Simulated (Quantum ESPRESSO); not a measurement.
## Energy of InBi along an even scaling of the cell

System: InBi (P4/nmm, 4 atoms in the cell).
Method: Kohn-Sham DFT of a periodic cell, r2SCAN with D3(BJ), SG15 PBE 1.2, no spin polarisation (Quantum ESPRESSO 7.5).

The 7 runs differ only in the geometry, by an even scaling of the cell at fixed fractional positions. The structure derives from an entry of the Crystallography Open Database.

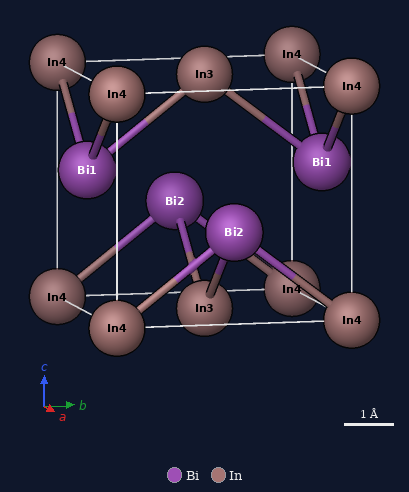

Figure 1. The structure of run 4 (ball-and-stick view of the cell of the calculation, seen slightly off an axis; atoms are numbered from 1 in the order of the input).

### Input of run 4
```
&CONTROL
  calculation = 'scf'
  prefix = 'pwscf'
  outdir = './tmp'
  pseudo_dir = './pseudo'
  tprnfor = .true.
  tstress = .true.
  disk_io = 'nowf'
/
&SYSTEM
  ibrav = 0
  nat = 4
  ntyp = 2
  ecutwfc = 70
  nbnd = 38
  input_dft = 'r2scan'
  occupations = 'smearing'
  smearing = 'fd'
  degauss = 0.00367493
  vdw_corr = 'grimme-d3'
  dftd3_version = 4
  nosym = .true.
  nr1 = 60
  nr2 = 60
  nr3 = 60
/
&ELECTRONS
  conv_thr = 1d-08
  electron_maxstep = 120
  mixing_beta = 0.5
/
ATOMIC_SPECIES
Bi   208.9804 Bi_ONCV_PBE-1.2.upf
In   114.8180 In_ONCV_PBE-1.2.upf
CELL_PARAMETERS angstrom
   4.9589000000    0.0000000000    0.0000000000
   0.0000000000    4.9589000000    0.0000000000
   0.0000000000    0.0000000000    4.8396000000
ATOMIC_POSITIONS crystal
Bi     0.5000000000    0.0000000000    0.6082000000
Bi     0.0000000000    0.5000000000    0.3918000000
In     0.5000000000    0.5000000000    0.0000000000
In     0.0000000000    0.0000000000    0.0000000000
K_POINTS automatic
3 3 3 0 0 0
```

Command:
```bash
OMP_NUM_THREADS=1 mpirun -n 2 pw.x -nk 2 -in pw.in > pw.out
```

Lattice vectors (Å) and fractional positions of run 4:
```
   4.958900    0.000000    0.000000
   0.000000    4.958900    0.000000
   0.000000    0.000000    4.839600
Bi  0.500000  0.000000  0.608200
Bi  0.000000  0.500000  0.391800
In  0.500000  0.500000  0.000000
In  0.000000  0.000000  0.000000
```

Run 3 differs from it as follows:
```diff
-   4.9589000000    0.0000000000    0.0000000000
-   0.0000000000    4.9589000000    0.0000000000
-   0.0000000000    0.0000000000    4.8396000000
+   4.9256177891    0.0000000000    0.0000000000
+   0.0000000000    4.9256177891    0.0000000000
+   0.0000000000    0.0000000000    4.8071184844
```

### Results, with one run withheld

| run | volume per atom (Å³) | free energy per atom, from the lowest run given (meV) | pressure (GPa) |
| --- | --- | --- | --- |
| 1 | 27.967 | 4.71 | 1.79 |
| 2 | 28.562 | 0.00 | 0.61 |
| 3 | 29.157 | ? | ? |
| 4 | 29.752 | 2.40 | −1.34 |
| 5 | 30.347 | 8.65 | −2.15 |
| 6 | 30.942 | 17.74 | −2.88 |
| 7 | 31.537 | 29.37 | −3.52 |

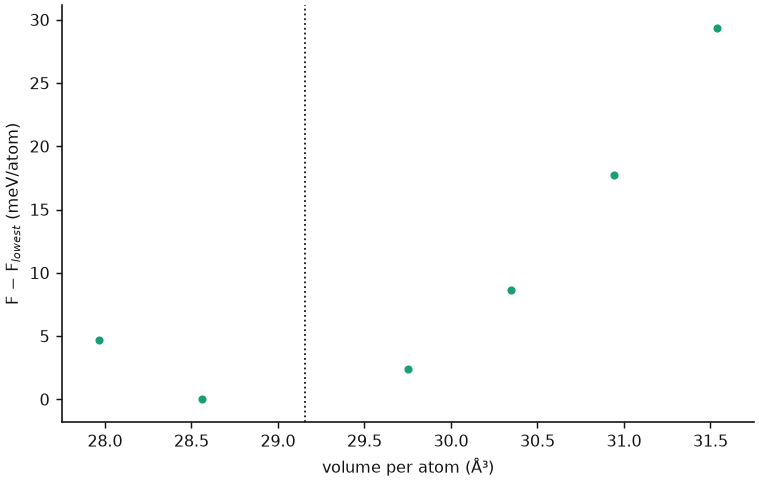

Figure 2. Free energy per atom of the runs given; the dotted line marks run 3.

Estimate the energy of run 3 from the others.

A cubic polynomial in V^(−2/3) (the Birch–Murnaghan form), fitted to the 6 runs given, misses them by under 0.01 meV per atom. With x = V^(−2/3) − 0.10402 Å⁻², it reads F = 2.8555 − 3607 x + 8.7356e+05 x² + 3.6245e+06 x³ (meV per atom). At run 3 it gives −0.62 meV per atom, and the run itself gives −0.62. The slope of the fit gives a pressure −dF/dV of −0.34 GPa there, and the run prints −0.42 GPa. The two needn't agree exactly: the fit is approximate, and the printed stress is taken on a finite basis. The fit has its minimum at 28.952 Å³ per atom, where V d²F/dV² gives 49.6 GPa. Cell shape and fractional positions are held, so this is the stiffness under even scaling; the relaxed bulk modulus wasn't computed.

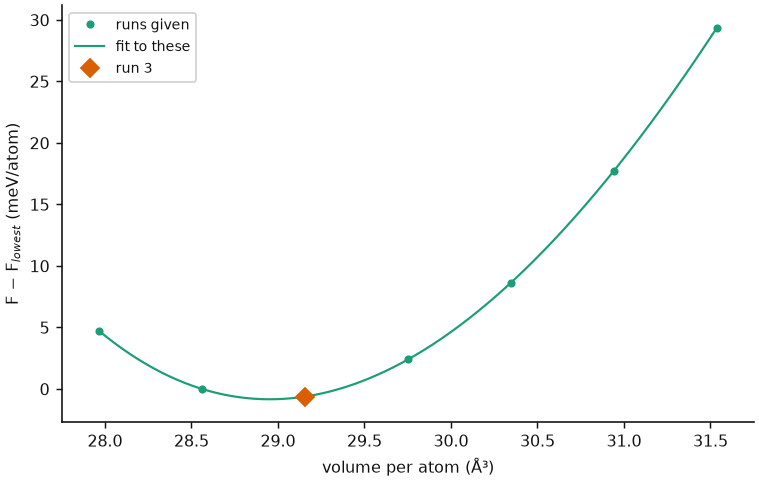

Figure 3. The fit and the withheld run.

### Some lines of the output (run 3)
```
[...]
     total energy              =    -478.06882484 Ry
     total energy              =    -478.08417606 Ry
     total energy              =    -478.08575793 Ry
     total energy              =    -478.08611896 Ry
     total energy              =    -478.08614049 Ry
     total energy              =    -478.08614468 Ry
     total energy              =    -478.08614546 Ry
     total energy              =    -478.08614552 Ry
     total energy              =    -478.08614554 Ry
     the Fermi energy is    10.9233 ev
!    total energy              =    -478.08614554 Ry
     The total energy is F=E-TS. E is the sum of the following terms:
     Computing stress (Cartesian axis) and pressure
          total   stress  (Ry/bohr**3)                   (kbar)     P=       -4.24
```

Notes: Further notes kept with the run: potentials made for another functional. Points of doubt noted for this run: coarse mesh; potentials made for another functional. Spin–orbit coupling is left out, which matters for Bi.

Run times: 7 timed runs behind this (r2SCAN+D3(BJ) single point; inputs of 4 atoms) needed 2.5 to 2.7 min of wall time each (median 2.6 min), on 2 MPI ranks of Arm Neoverse V1. The hosts were shared with other jobs.
